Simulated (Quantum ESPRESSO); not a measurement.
# Grüneisen parameters and expansion of ScF3 (Pm-3m), part 5 of 8

Aim: how the vibrations of ScF3 shift with volume, and the expansion that follows.

Measurements to reproduce:
- volume expansion coefficient -24 1e-6/K near room temperature (given in “Descriptors for thermal expansion in solids”, 2017, arXiv:1701.03966)

Quantum ESPRESSO 7.5; DFT LDA, scalar-relativistic, plane waves, GBRV ultrasoft pseudopotentials.

So far. Step 4 (Self-consistent run): On a basis chosen for the relaxed cell the pressure is -0.012 GPa, small enough for phonons. Step 5 (Zone-centre response): The Born charges sum to zero within 0.014 e; the rest is removed before use. Acoustic frequencies in this log differ from zero by the error of the sum rule, which ph.x does not impose.

### 6. Forces on a displaced cell

System of this step: ScF3. Symmetry: P4mm, No. 99, tetragonal system. Conventional cell: a = 7.946 Å, b = 7.946 Å, c = 7.946 Å, α = 90.00°, β = 90.00°, γ = 90.00°. Sc has 6 F at 1.97 to 2.01 Å nearest. Sc has 6 F at 1.99 Å nearest. Nearest to Sc lie 6 F at 1.99 Å. Nearest to Sc lie 6 F at 1.99 Å. Farther neighbours and most contacts between anions are not listed.

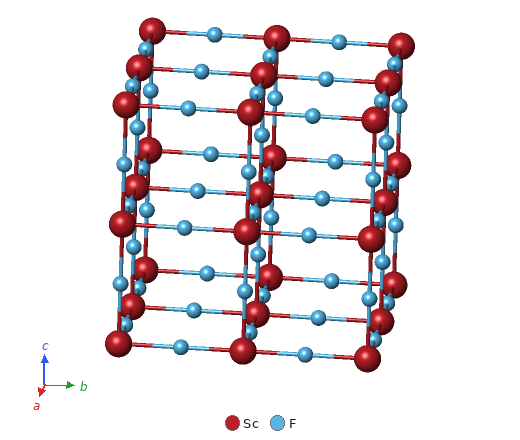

The cell of this step (scandium red, fluorine blue). Some periodic images of atoms are drawn too.

File disp-00001.in:

```
&control
   calculation = 'scf'
   prefix = 'x'
   outdir = './tmp'
   pseudo_dir = './pseudo'
   tprnfor = .true.
   disk_io = 'none'
/
&system
   ibrav = 0
   nat = 32
   ntyp = 2
   ecutwfc = 45.0
   ecutrho = 270.0
   occupations = 'fixed'
   nbnd = 130
/
&electrons
   conv_thr = 1.0d-11
   mixing_beta = 0.7
   electron_maxstep = 100
/
ATOMIC_SPECIES
 Sc     44.9559  Sc.upf
 F      18.9984  F.upf
CELL_PARAMETERS angstrom
     7.945953216    0.000000000    0.000000000
     0.000000000    7.945953216    0.000000000
     0.000000000    0.000000000    7.945953216
ATOMIC_POSITIONS crystal
 Sc     0.002517004   0.000000000   0.000000000
 Sc     0.500000000   0.000000000   0.000000000
 Sc     0.000000000   0.500000000   0.000000000
 Sc     0.500000000   0.500000000   0.000000000
 Sc     0.000000000   0.000000000   0.500000000
 Sc     0.500000000   0.000000000   0.500000000
 Sc     0.000000000   0.500000000   0.500000000
 Sc     0.500000000   0.500000000   0.500000000
 F      0.250000000   0.000000000   0.000000000
 F      0.750000000   0.000000000   0.000000000
 F      0.250000000   0.500000000   0.000000000
 F      0.750000000   0.500000000   0.000000000
 F      0.250000000   0.000000000   0.500000000
 F      0.750000000   0.000000000   0.500000000
 F      0.250000000   0.500000000   0.500000000
 F      0.750000000   0.500000000   0.500000000
 F      0.000000000   0.250000000   0.000000000
 F      0.500000000   0.250000000   0.000000000
 F      0.000000000   0.750000000   0.000000000
 F      0.500000000   0.750000000   0.000000000
 F      0.000000000   0.250000000   0.500000000
 F      0.500000000   0.250000000   0.500000000
 F      0.000000000   0.750000000   0.500000000
 F      0.500000000   0.750000000   0.500000000
 F      0.000000000   0.000000000   0.250000000
 F      0.500000000   0.000000000   0.250000000
 F      0.000000000   0.500000000   0.250000000
 F      0.500000000   0.500000000   0.250000000
 F      0.000000000   0.000000000   0.750000000
 F      0.500000000   0.000000000   0.750000000
 F      0.000000000   0.500000000   0.750000000
 F      0.500000000   0.500000000   0.750000000
K_POINTS automatic
 2 2 2 0 0 0
```

Command:

```bash
$ OMP_NUM_THREADS=1 mpirun -n 4 pw.x -nk 4 -in disp-00001.in > disp-00001.out
```

What it wrote:

```text
[banner, memory and clock lines left out]
Program PWSCF v.7.5

     Message from routine setup:
     using ibrav=0 with symmetry is DISCOURAGED, use correct ibrav instead

     G-vector sticks info

     bravais-lattice index     =            0
     lattice parameter (alat)  =      15.0157  a.u.
     unit-cell volume          =    3385.5919 (a.u.)^3
     number of atoms/cell      =           32
     number of atomic types    =            2
     number of electrons       =       256.00
     number of Kohn-Sham states=          130
     kinetic-energy cutoff     =      45.0000  Ry
     charge density cutoff     =     270.0000  Ry
     scf convergence threshold =      1.0E-11
     mixing beta               =       0.7000
     number of iterations used =            8  plain     mixing
     Exchange-correlation=  SLA  PZ   NOGX NOGC
                           (   1   1   0   0   0   0   0)

     celldm(1)=  15.015675  celldm(2)=   0.000000  celldm(3)=   0.000000
     celldm(4)=   0.000000  celldm(5)=   0.000000  celldm(6)=   0.000000

     crystal axes: (cart. coord. in units of alat)
               a(1) = (   1.000000   0.000000   0.000000 )
               a(2) = (   0.000000   1.000000   0.000000 )
               a(3) = (   0.000000   0.000000   1.000000 )

     reciprocal axes: (cart. coord. in units 2 pi/alat)
               b(1) = (  1.000000  0.000000  0.000000 )
               b(2) = (  0.000000  1.000000  0.000000 )
               b(3) = (  0.000000  0.000000  1.000000 )

     PseudoPot. # 1 for Sc read from file:
     ./pseudo/Sc.upf
     Pseudo is Ultrasoft + core correction, Zval = 11.0
     Using radial grid of  849 points,  6 beta functions with:
                l(1) =   0
                l(2) =   0
                l(3) =   1
                l(4) =   1
                l(5) =   2
                l(6) =   2
     Q(r) pseudized with  6 coefficients,  rinner =    1.200   1.200   1.200
                                                       1.200   1.200

     PseudoPot. # 2 for F  read from file:
     ./pseudo/F.upf
     Pseudo is Ultrasoft, Zval =  7.0
     Using radial grid of  799 points,  4 beta functions with:
                l(1) =   0
                l(2) =   0
                l(3) =   1
                l(4) =   1
     Q(r) pseudized with  8 coefficients,  rinner =    0.950   0.950   0.950

     atomic species   valence    mass     pseudopotential
     Sc               11.00    44.95590     Sc( 1.00)
     F                 7.00    18.99840     F ( 1.00)

      8 Sym. Ops. (no inversion) found

   Cartesian axes

     site n.     atom                  positions (alat units)
         1        Sc     tau(   1) = (   0.0025170   0.0000000   0.0000000  )
         2        Sc     tau(   2) = (   0.5000000   0.0000000   0.0000000  )
         3        Sc     tau(   3) = (   0.0000000   0.5000000   0.0000000  )
         4        Sc     tau(   4) = (   0.5000000   0.5000000   0.0000000  )
         5        Sc     tau(   5) = (   0.0000000   0.0000000   0.5000000  )
         6        Sc     tau(   6) = (   0.5000000   0.0000000   0.5000000  )
         7        Sc     tau(   7) = (   0.0000000   0.5000000   0.5000000  )
         8        Sc     tau(   8) = (   0.5000000   0.5000000   0.5000000  )
         9        F      tau(   9) = (   0.2500000   0.0000000   0.0000000  )
        10        F      tau(  10) = (   0.7500000   0.0000000   0.0000000  )
        11        F      tau(  11) = (   0.2500000   0.5000000   0.0000000  )
        12        F      tau(  12) = (   0.7500000   0.5000000   0.0000000  )
        13        F      tau(  13) = (   0.2500000   0.0000000   0.5000000  )
        14        F      tau(  14) = (   0.7500000   0.0000000   0.5000000  )
        15        F      tau(  15) = (   0.2500000   0.5000000   0.5000000  )
        16        F      tau(  16) = (   0.7500000   0.5000000   0.5000000  )
        17        F      tau(  17) = (   0.0000000   0.2500000   0.0000000  )
        18        F      tau(  18) = (   0.5000000   0.2500000   0.0000000  )
        19        F      tau(  19) = (   0.0000000   0.7500000   0.0000000  )
        20        F      tau(  20) = (   0.5000000   0.7500000   0.0000000  )
        21        F      tau(  21) = (   0.0000000   0.2500000   0.5000000  )
        22        F      tau(  22) = (   0.5000000   0.2500000   0.5000000  )
        23        F      tau(  23) = (   0.0000000   0.7500000   0.5000000  )
        24        F      tau(  24) = (   0.5000000   0.7500000   0.5000000  )
        25        F      tau(  25) = (   0.0000000   0.0000000   0.2500000  )
        26        F      tau(  26) = (   0.5000000   0.0000000   0.2500000  )
        27        F      tau(  27) = (   0.0000000   0.5000000   0.2500000  )
        28        F      tau(  28) = (   0.5000000   0.5000000   0.2500000  )
        29        F      tau(  29) = (   0.0000000   0.0000000   0.7500000  )
        30        F      tau(  30) = (   0.5000000   0.0000000   0.7500000  )
        31        F      tau(  31) = (   0.0000000   0.5000000   0.7500000  )
        32        F      tau(  32) = (   0.5000000   0.5000000   0.7500000  )

     number of k points=     6
                       cart. coord. in units 2pi/alat
        k(    1) = (   0.0000000   0.0000000   0.0000000), wk =   0.2500000
        k(    2) = (   0.0000000   0.0000000  -0.5000000), wk =   0.5000000
        k(    3) = (   0.0000000  -0.5000000  -0.5000000), wk =   0.2500000
        k(    4) = (  -0.5000000  -0.5000000  -0.5000000), wk =   0.2500000
        k(    5) = (  -0.5000000   0.0000000   0.0000000), wk =   0.2500000
        k(    6) = (  -0.5000000   0.5000000   0.0000000), wk =   0.5000000

     Dense  grid:   253887 G-vectors     FFT dimensions: (  80,  80,  80)

     Smooth grid:   138217 G-vectors     FFT dimensions: (  72,  72,  72)

     Initial potential from superposition of free atoms

     starting charge     255.9836, renormalised to     256.0000
     Starting wfcs are  200 randomized atomic wfcs

     per-process dynamical memory:   308.7 Mb

     Self-consistent Calculation

     iteration #  1     ecut=    45.00 Ry     beta= 0.70
     Davidson diagonalization with overlap
     ethr =  1.00E-02,  avg # of iterations =  1.3

     total energy              =   -1923.07501022 Ry
     estimated scf accuracy    <       4.74851688 Ry

     iteration #  2     ecut=    45.00 Ry     beta= 0.70
     Davidson diagonalization with overlap
     ethr =  1.85E-03,  avg # of iterations =  4.8

     total energy              =   -1923.85464548 Ry
     estimated scf accuracy    <       7.24432954 Ry

     iteration #  3     ecut=    45.00 Ry     beta= 0.70
     Davidson diagonalization with overlap
     ethr =  1.85E-03,  avg # of iterations =  4.0

     total energy              =   -1925.32592272 Ry
     estimated scf accuracy    <       0.02381899 Ry

     iteration #  4     ecut=    45.00 Ry     beta= 0.70
     Davidson diagonalization with overlap
     ethr =  9.30E-06,  avg # of iterations =  5.7

     total energy              =   -1925.35282934 Ry
     estimated scf accuracy    <       0.01916498 Ry

     iteration #  5     ecut=    45.00 Ry     beta= 0.70
     Davidson diagonalization with overlap
     ethr =  7.49E-06,  avg # of iterations =  3.8

     total energy              =   -1925.35509325 Ry
     estimated scf accuracy    <       0.00201350 Ry

     iteration #  6     ecut=    45.00 Ry     beta= 0.70
     Davidson diagonalization with overlap
     ethr =  7.87E-07,  avg # of iterations =  4.0

     total energy              =   -1925.35583600 Ry
     estimated scf accuracy    <       0.00012838 Ry

     iteration #  7     ecut=    45.00 Ry     beta= 0.70
     Davidson diagonalization with overlap
     ethr =  5.01E-08,  avg # of iterations =  4.0

     total energy              =   -1925.35585780 Ry
     estimated scf accuracy    <       0.00001761 Ry

     iteration #  8     ecut=    45.00 Ry     beta= 0.70
     Davidson diagonalization with overlap
     ethr =  6.88E-09,  avg # of iterations =  4.0

     total energy              =   -1925.35586221 Ry
     estimated scf accuracy    <       0.00000168 Ry

     iteration #  9     ecut=    45.00 Ry     beta= 0.70
     Davidson diagonalization with overlap
     ethr =  6.54E-10,  avg # of iterations =  4.0

     total energy              =   -1925.35586240 Ry
     estimated scf accuracy    <       0.00000034 Ry

     iteration # 10     ecut=    45.00 Ry     beta= 0.70
     Davidson diagonalization with overlap
     ethr =  1.35E-10,  avg # of iterations =  4.0

     total energy              =   -1925.35586249 Ry
     estimated scf accuracy    <       0.00000004 Ry

     iteration # 11     ecut=    45.00 Ry     beta= 0.70
     Davidson diagonalization with overlap
     ethr =  1.38E-11,  avg # of iterations =  4.0

     total energy              =   -1925.35586250 Ry
     estimated scf accuracy    <          3.8E-09 Ry

     iteration # 12     ecut=    45.00 Ry     beta= 0.70
     Davidson diagonalization with overlap
     ethr =  1.48E-12,  avg # of iterations =  4.3

     total energy              =   -1925.35586250 Ry
     estimated scf accuracy    <          6.0E-10 Ry

     iteration # 13     ecut=    45.00 Ry     beta= 0.70
     Davidson diagonalization with overlap
     ethr =  2.36E-13,  avg # of iterations =  3.3

     total energy              =   -1925.35586250 Ry
     estimated scf accuracy    <          7.6E-11 Ry

     iteration # 14     ecut=    45.00 Ry     beta= 0.70
     Davidson diagonalization with overlap
     ethr =  1.00E-13,  avg # of iterations =  3.8

     End of self-consistent calculation

          k = 0.0000 0.0000 0.0000 ( 17269 PWs)   bands (ev):

   -45.5819 -45.5758 -45.5757 -45.5757 -45.5696 -45.5696 -45.5695 -45.5635
   -25.0863 -25.0851 -25.0851 -25.0799 -25.0784 -25.0784 -25.0783 -25.0781
   -25.0781 -25.0722 -25.0715 -25.0715 -24.5785 -24.5780 -24.5780 -24.5734
   -24.5727 -24.5727 -24.5727 -24.5726 -24.5726 -24.5677 -24.5673 -24.5673
   -20.1378 -20.0365 -20.0350 -20.0349 -19.9359 -19.9343 -19.9343 -19.8547
   -19.8535 -19.8485 -19.8474 -19.8472 -18.9287 -18.9287 -18.9278 -18.9230
   -18.9230 -18.9229 -18.9229 -18.9229 -18.9204 -18.9174 -18.9174 -18.9140
    -3.5782  -3.5761  -3.5749  -3.5748  -3.5658  -3.5643  -3.5642  -3.5286
    -3.5268  -3.5265  -3.5198  -3.5187  -2.8775  -2.8775  -2.8761  -2.8183
    -2.8183  -2.8170  -2.1548  -2.1548  -2.1537  -1.9208  -1.9208  -1.9197
    -1.9197  -1.9196  -1.9178  -1.7350  -1.7350  -1.7283  -1.6736  -1.6736
    -1.6717  -1.6400  -1.6400  -1.6383  -1.6383  -1.6382  -1.6382  -1.6171
    -1.6171  -1.6139  -1.6138  -1.6138  -1.6138  -1.4166  -1.4165  -1.4165
    -1.4165  -1.4108  -1.4108  -1.1605  -1.1594  -1.1594  -1.0258  -1.0248
    -1.0248  -0.9685  -0.9685  -0.9685  -0.9679  -0.9674  -0.9674  -0.9500
    -0.9500  -0.9500  -0.4123  -0.4111  -0.4111  -0.4070  -0.4048  -0.4048
     5.9487   5.9488

          k = 0.0000 0.0000-0.5000 ( 17240 PWs)   bands (ev):

[...]
5.9708   5.9712

          k = 0.0000-0.5000-0.5000 ( 17292 PWs)   bands (ev):

[...]
6.4444   6.4448

          k =-0.5000-0.5000-0.5000 ( 17352 PWs)   bands (ev):

[...]
6.8269   6.8291

          k =-0.5000 0.0000 0.0000 ( 17240 PWs)   bands (ev):

[...]
5.9705   5.9711

          k =-0.5000 0.5000 0.0000 ( 17292 PWs)   bands (ev):

[...]
-2.7684  -2.7515  -2.7492  -2.7350  -2.7266  -2.7099  -2.7096  -2.6997
    -2.6956  -2.6876  -2.6851  -2.6282  -2.5460  -2.5294  -2.5270  -2.5156
    -2.4042  -2.3915  -2.3901  -2.3767  -2.1397  -2.0996  -2.0984  -2.0836
    -2.0680  -2.0503  -2.0492  -2.0244  -2.0158  -2.0142  -2.0137  -2.0068
    -1.3716  -1.3385  -1.3354  -1.3115  -1.3044  -1.3034  -1.3000  -1.2985
    -1.2659  -1.2658  -1.2636  -1.2632  -1.2057  -1.1896  -1.1877  -1.1650
    -0.8544  -0.8130  -0.8125  -0.7999  -0.7979  -0.7869  -0.7851  -0.7774
    -0.7644  -0.7628  -0.7505  -0.7420  -0.6371  -0.6245  -0.6226  -0.6047
     6.4416   6.4457

     highest occupied, lowest unoccupied level (ev):    -0.4048    5.9487

!    total energy              =   -1925.35586250 Ry
     estimated scf accuracy    <          6.0E-12 Ry

     The total energy is the sum of the following terms:
     one-electron contribution =   -1307.57471711 Ry
     hartree contribution      =     747.90211733 Ry
     xc contribution           =    -325.73184257 Ry
     ewald contribution        =   -1039.95142016 Ry

     convergence has been achieved in  14 iterations

     Forces acting on atoms (cartesian axes, Ry/au):

     atom    1 type  1   force =    -0.01531920    0.00000000    0.00000000
     atom    2 type  1   force =     0.00752539    0.00000000    0.00000000
     atom    3 type  1   force =    -0.00058838    0.00000000    0.00000000
     atom    4 type  1   force =     0.00052194    0.00000000    0.00000000
     atom    5 type  1   force =    -0.00058838    0.00000000    0.00000000
     atom    6 type  1   force =     0.00052194    0.00000000    0.00000000
     atom    7 type  1   force =    -0.00018383    0.00000000    0.00000000
     atom    8 type  1   force =     0.00017534    0.00000000    0.00000000
     atom    9 type  2   force =     0.00431992    0.00000000    0.00000000
     atom   10 type  2   force =     0.00344185    0.00000000    0.00000000
     atom   11 type  2   force =    -0.00000062    0.00000000    0.00000000
     atom   12 type  2   force =    -0.00001600    0.00000000    0.00000000
     atom   13 type  2   force =    -0.00000062    0.00000000    0.00000000
     atom   14 type  2   force =    -0.00001600    0.00000000    0.00000000
     atom   15 type  2   force =     0.00000182    0.00000000    0.00000000
     atom   16 type  2   force =    -0.00000391    0.00000000    0.00000000
[...]
atom   25 type  2   force =     0.00060598    0.00000000   -0.00003595
     atom   26 type  2   force =    -0.00056277    0.00000000   -0.00000511
     atom   27 type  2   force =     0.00007830    0.00000000    0.00000307
     atom   28 type  2   force =    -0.00006933    0.00000000   -0.00000182
     atom   29 type  2   force =     0.00060598    0.00000000    0.00003595
     atom   30 type  2   force =    -0.00056277    0.00000000    0.00000511
     atom   31 type  2   force =     0.00007830    0.00000000   -0.00000307
     atom   32 type  2   force =    -0.00006933    0.00000000    0.00000182

     Total force =     0.018053     Total SCF correction =     0.000007
     Message from routine punch:
     Nothing written, as per user request (disk_io='none')
```

Elapsed: 4.6 min, on 4 MPI ranks of Arm Neoverse V1, shared host.

This step gave:

```yaml
gap_on_the_k_mesh: 6.353 eV
```

Force (size) by element, in eV/Å:

| element | atoms | mean | spread (r.m.s.) | least | largest |
| --- | --- | --- | --- | --- | --- |
| Sc | 8 | 0.082 | 0.132 | 0.005 | 0.394 |
| F | 24 | 0.014 | 0.027 | 0.000 | 0.111 |

The atoms with the largest values:

| atom | x, y, z (Å) | force (eV/Å) |
| --- | --- | --- |
| Sc1 | 0.02, 0.00, 0.00 | -0.394, 0.000, 0.000 |
| Sc2 | 3.97, 0.00, 0.00 | 0.193, 0.000, 0.000 |
| F9 | 1.99, 0.00, 0.00 | 0.111, 0.000, 0.000 |
| F10 | 5.96, 0.00, 0.00 | 0.088, 0.000, 0.000 |
| F25 | 0.00, 0.00, 1.99 | 0.016, 0.000, -0.001 |
| F29 | 0.00, 0.00, 5.96 | 0.016, 0.000, 0.001 |
| F19 | 0.00, 5.96, 0.00 | 0.016, 0.001, 0.000 |
| F17 | 0.00, 1.99, 0.00 | 0.016, -0.001, 0.000 |

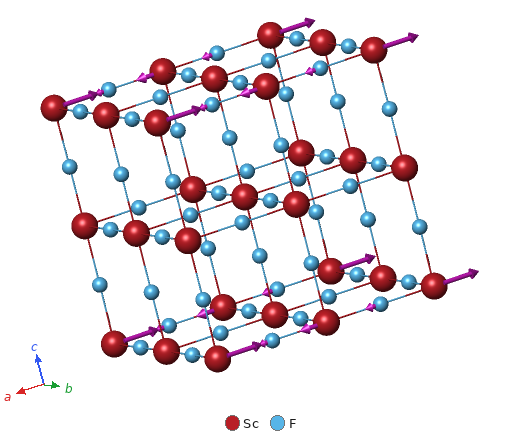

Force as arrows, the longest 0.394 eV/Å. Some periodic images of atoms are drawn too.

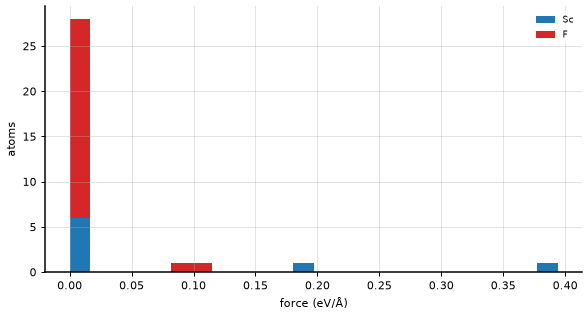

Force as a stacked histogram.

At this level the gap is 6.35 eV on the k-mesh of the self-consistent run, which can miss the band edges.

### 7. A displaced supercell

One atom (for the harmonic constants) or a pair of atoms (for the cubic ones) is moved by a few hundredths of an ångström; the forces on all atoms give a column of force constants. The threshold is tight because the forces are small.

disp-00002.in, as its differences from disp-00001.in of step 6:

```diff
@@ -30,3 +30,3 @@
 ATOMIC_POSITIONS crystal
- Sc     0.002517004   0.000000000   0.000000000
+ Sc     0.000000000   0.000000000   0.000000000
  Sc     0.500000000   0.000000000   0.000000000
@@ -38,3 +38,3 @@
  Sc     0.500000000   0.500000000   0.500000000
- F      0.250000000   0.000000000   0.000000000
+ F      0.251779791   0.001779791   0.000000000
  F      0.750000000   0.000000000   0.000000000
```

Command:

```bash
$ OMP_NUM_THREADS=1 mpirun -n 4 pw.x -nk 4 -in disp-00002.in > disp-00002.out
```

What it wrote:

```text
[banner, memory and clock lines left out]
Program PWSCF v.7.5

     Message from routine setup:
     using ibrav=0 with symmetry is DISCOURAGED, use correct ibrav instead

     G-vector sticks info

     bravais-lattice index     =            0
     lattice parameter (alat)  =      15.0157  a.u.
     unit-cell volume          =    3385.5919 (a.u.)^3
     number of atoms/cell      =           32
     number of atomic types    =            2
     number of electrons       =       256.00
[...]
atom    1 type  1   force =     0.00254102    0.00045492    0.00000000
     atom    2 type  1   force =     0.00293337    0.00039826    0.00000000
     atom    3 type  1   force =    -0.00000806   -0.00039178    0.00000000
[...]
atom   31 type  2   force =     0.00000102    0.00003237    0.00008232
     atom   32 type  2   force =     0.00000029    0.00003304   -0.00008341

     Total force =     0.011389     Total SCF correction =     0.000002
     Message from routine punch:
     Nothing written, as per user request (disk_io='none')
[key lines of the parts left out:]
!    total energy              =   -1925.35600420 Ry
convergence has been achieved in  15 iterations
```

It took 5.1 min on 4 MPI ranks; 20 min of CPU time.

[end of part 5 of 8]

[Logs are printed without paths, hosts, clocks, repeated set-up lines and the standing remarks that a program may print on its own settings, such as how far it seeks lower states.]

[Hosts, paths, dates, database ids (printed as entryN), source tags and the programs' standing remarks are cut or masked in the printed files.]

[A step with changed settings may run another functional than the one named; its input shows which.]

[Of the runs on displaced cells, only some may be shown.]
